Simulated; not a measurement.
# The self-interstitial Mg_i (6-fold void) in MgS (F-43m) at charge +2, part 2 of 2

One charge state (+2) of a self-interstitial in MgS (F-43m), run in a cell of 54 host atoms with 1 Mg put in.

Plane-wave PAW DFT, r2SCAN; relaxation and single points of a defect supercell at fixed charge in a uniform background.

So far: The structure; Geometry, r2SCAN.

## (3) Levels and charges at this geometry

Level of this step: plane-wave PAW DFT, r2SCAN; single point of a charged defect supercell on the structure relaxed with r2SCAN; PAW set soft_1.

Defect states can disperse in a cell of this size, so the energy is taken again at a 2×2×2 shifted mesh, on the relaxed structure. This run also reports how far each state near the gap is spread.

The sampling is now a 2×2×2 shifted mesh.

qp2.point/input.yaml

```yaml
crystal:
  checkpoint: "../qp2.relax.run"
  host: checkpoint
total_charge: 2
basis:
  ecutwfc: 500
  xc_grid: 2
hamiltonian:
  xc: r2scan
  pseudopotentials: { kind: paw, paw: { folder: soft_1 } }
kpoints:
  mp_grid: { grid: [2, 2, 2], shift: [0.5, 0.5, 0.5] }
scf:
  occupations: { method: fermi_dirac, width: 0.01 }
  max_iter: 100
output:
  forces: true
  eigenvalues: true
  charged_corrections:
    epsilon: 4.14
    static_epsilon: 6.73
    defect_position: [0.708333, 0.208333, 0.208333]
  eigenstates: { localisation: true }
  populations: true
checkpoint:
  read: "../qp2.relax.run"
  write: "../qp2.point.run"
  compress: false
  write_wavefunctions: false
  write_every: 100000
```

Command:

```
$ dft run input.yaml --threads 4 --pin off --max-ram 15073MiB --backend cpu --events-out ev --progress --plain --runs-dir out
```

Numbers of over 12 decimals in the logs are rounded to 6 here.

What it wrote:

```text
[...]
crystal.checkpoint: the structure is that of <dir>, a `relax` run, at its step 13: its result, under r2scan at a charge of 2 e; 55 atoms read, 0 with a starting moment; crystal.structure_sha256 for this input is
[...]
Crystal: 55 atoms, lattice volume = 1226.153 Å³
Basis set: ecut = 500 eV, 30923 PW (Γ), exchange–correlation on 180×180×180 points (8 copies of the dense FFT grid, shifted against one another)
Bands: 275, of which v1, the nominal top of the filled ones, is band 220 counted from 1 (219 counted from 0)
Symmetry: 1 space group operations
[...]
k-points: 4 of 8 (time reversal used)
[...]
SCF iter   6: F=-78495.573105 eV  HF=-78495.573105 eV  |F-HF|=6.01e-9  |Δ(HF+E_count)|=   8.60e-8  Δρ=9.46e-7  dr2=9.60e-9  dr2_τ=8.26e-10  ethr=2.27e-11  ⟨swp⟩=19.5  Hψ=7050  notcnv=0
SCF 1 converged in 6 iterations: F = -78495.573105 eV  dr2 = 9.60e-9
[...]
SCF converged after 6 iterations
Free energy (F): -78495.573105 eV
[...]
Internal energy: -78495.573105 eV  (E = F + TS)
E sigma→0 (E₀):  -78495.573105 eV
Fermi energy:    5.143672 eV
[...]
--- Forces (eV/Å), atoms counted from 1 ---
  atom   1  Mg     0.00828519     0.00250692     0.00434389
  atom   2  S     -0.03543395     0.03585867     0.03457568
  [... 23 atoms left out ...]
  atom  26  S      0.00554952    -0.00759844    -0.01130264
  atom  27  Mg     0.00574255     0.00163509     0.00630204
  [... 10 atoms left out ...]
  atom  38  S     -0.02621346    -0.01712996    -0.01813767
  atom  39  Mg     0.00815675     0.00087385     0.01344635
  atom  40  S      0.02955992     0.03218442    -0.03164253
  [... 2 atoms left out ...]
  atom  43  Mg     0.00768623     0.01267805     0.00223016
  atom  44  S      0.03201421    -0.03338594     0.03320990
  atom  45  Mg    -0.00694500     0.00136010     0.00202637
  [... 9 atoms left out ...]
  atom  55  Mg    -0.01149226    -0.00276292    -0.00125582
  max |Σ_I F_I| component: 3.37e-2 eV/Å
--- Charged-cell corrections in eV (Makov–Payne, q = +2.000 e, ε = 4.140 of the electrons, 6.730 with the ions) ---
[...]
E_corr1          = +1.877181  (monopole, q²α_M/2εL)
  F Makov-Payne    = n/a  (the rows are of the electrons' constant alone; dft place-levels tells what screens the charge)
[...]
--- Band table (eV) ---
[...]
[... further k-points left out ...]
--- Löwdin populations: 55 sites ---
  site symbol       q [e]
     0     Mg      8.5648
     1      S      7.2853
  [... 23 atoms left out ...]
    25      S      7.3072
    26     Mg      8.5548
  [... 10 atoms left out ...]
    37      S      7.2843
    38     Mg      8.5650
    39      S      7.2849
  [... 2 atoms left out ...]
    42     Mg      8.5650
    43      S      7.2849
    44     Mg      8.5651
  [... 9 atoms left out ...]
    54     Mg      8.5675
  spilling = 0.007140 (of n_electrons = 440.000000)
```

Elapsed: 2.5 min, on 4 threads of Arm Neoverse V1, shared host; peak memory 7.3 GiB.

Reading the cycles: dr2 is the Hartree energy of the density residual (eV), the measure of convergence; HF is the Harris–Foulkes estimate of the energy, which meets the free energy F at convergence.

Under r2SCAN at a 2×2×2 shifted mesh the largest force component on this structure is 0.04 eV/Å.

States next to the filling edge at the first k-point, on the run's own zero (eigenstates.tsv). The participation number counts the atoms that a state is spread over, of 55; bands count from 0.

```
spin  band  energy (eV)  occupation  participation  largest share on  share
both   214        2.770        2.00           15.3               S36   0.17
both   215        2.771        2.00           24.9               S18   0.07
both   216        2.824        2.00           25.5               S36   0.11
both   217        2.824        2.00           25.5               S36   0.11
both   218        2.994        2.00           21.3               S18   0.11
both   219        2.996        2.00           21.2               S30   0.10
both   220        7.285        0.00           43.0              Mg55   0.05
both   221        7.721        0.00           37.5              Mg55   0.07
both   222        7.722        0.00           37.5              Mg55   0.07
both   223        7.740        0.00           37.0              Mg55   0.07
both   224        8.153        0.00           36.9              Mg55   0.07
```

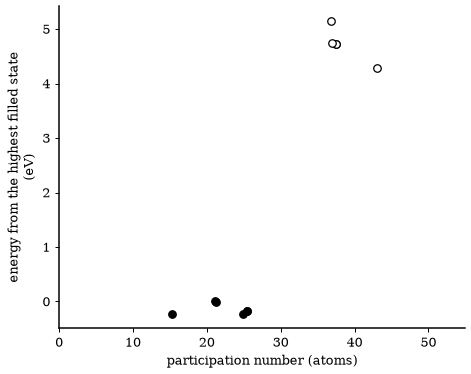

States next to the filling edge at the first k-point: energy against spread. Filled marks are occupied, open marks empty.

Under r2SCAN at the first k-point of a 2×2×2 shifted mesh, the highest filled state is spread over 21 of 55 atoms, and the lowest empty one, 4.29 eV above it, is spread over 43 of 55 atoms.

Valence electrons by atom (Löwdin), nearest atoms first, with the excess over far atoms of the same element, which can also hold differences between inequivalent host sites (the log counts sites from 0):

```
atom  distance from the centre (Å)  electrons  excess
Mg55                          1.19      8.568   0.009
 S44                          2.27      7.285  -0.021
 S38                          2.29      7.284  -0.022
 S40                          2.29      7.285  -0.021
Mg43                          2.55      8.565   0.006
Mg45                          2.56      8.565   0.006
Mg39                          2.57      8.565   0.006
  S2                          3.57      7.285  -0.021
```

From the caveats of place-levels on the r2SCAN run of this state at a 2×2×2 shifted mesh, each cut to its opening words:

- charge +2: it parts from the run at its places by a charge that spreads by about 3.1 Å along one vector (1.7 Å or more is wide), by its potential at epsilon 4.14, taken [...]
- charge +2: its alignment with the host at atomic sites is doubtful: the mean over the far sites moves by -0.0714 eV from their farther parts to their nearer, more than [...]

## (4) What came out

| Item | Value |
| --- | --- |
| charge | +2 |
| total moment | none, the run has no spin polarisation |
| energy gained in the first finished relaxation of this state as set up | 4.80 eV, from the start as set up |
| largest displacement from the places given at the start | 1.20 Å |
| neighbours of Mg55 | S 2.38, S 2.38, S 2.38, S 2.38, Mg 3.05, Mg 3.05, Mg 3.05, Mg 3.05, Mg 3.05, Mg 3.05 Å |
| highest filled state at the first k-point | spread over 21 of 55 atoms |
| lowest empty state at the first k-point | 4.29 eV above it, spread over 43 of 55 atoms |

In words: At charge +2 the cell relaxes by 4.80 eV from its start (a figure that depends in part on that start) in its first finished relaxation; after the last one (r2SCAN) atoms stand up to 1.20 Å from the places given at the start; at the first k-point the highest filled state is spread over 21 of 55 atoms and the lowest empty one lies 4.29 eV above it. place-levels (r2SCAN) holds charge +2 at 0 μB, and puts (+2/+1) at 3.48 eV above the valence top, with a gap of 4.14 eV. The energy fell by 4.800 eV from the randomly displaced start; against the sites as typed, Mg55 ends farthest off, by 1.20 Å, once the mean shift is taken out. Mg55 ends 1.19 Å from where it was put, so the defect's name tells the start alone. Against a neutral run at the same places, place-levels reads the difference in charge as wide (3.07 Å where it is widest against the cell, wide from 1.70 Å); the carrier so read can be that of either run. Keep in mind: r2SCAN makes the gap too small and tends to spread out bound carriers.

[Logs are printed without paths, hosts, clocks, repeated set-up lines and the standing remarks that a program may print on its own settings, such as how far it seeks lower states.]

[Hosts, paths, dates, database ids (printed as entryN), source tags and the programs' standing remarks are cut or masked in the printed files.]

[A defect's name tells the site on which it was built; relaxed atoms can leave that site.]

[For some hosts the program warned that the k-mesh of the response run may be too coarse for force constants and the static dielectric constant; such warnings are not shown here.]
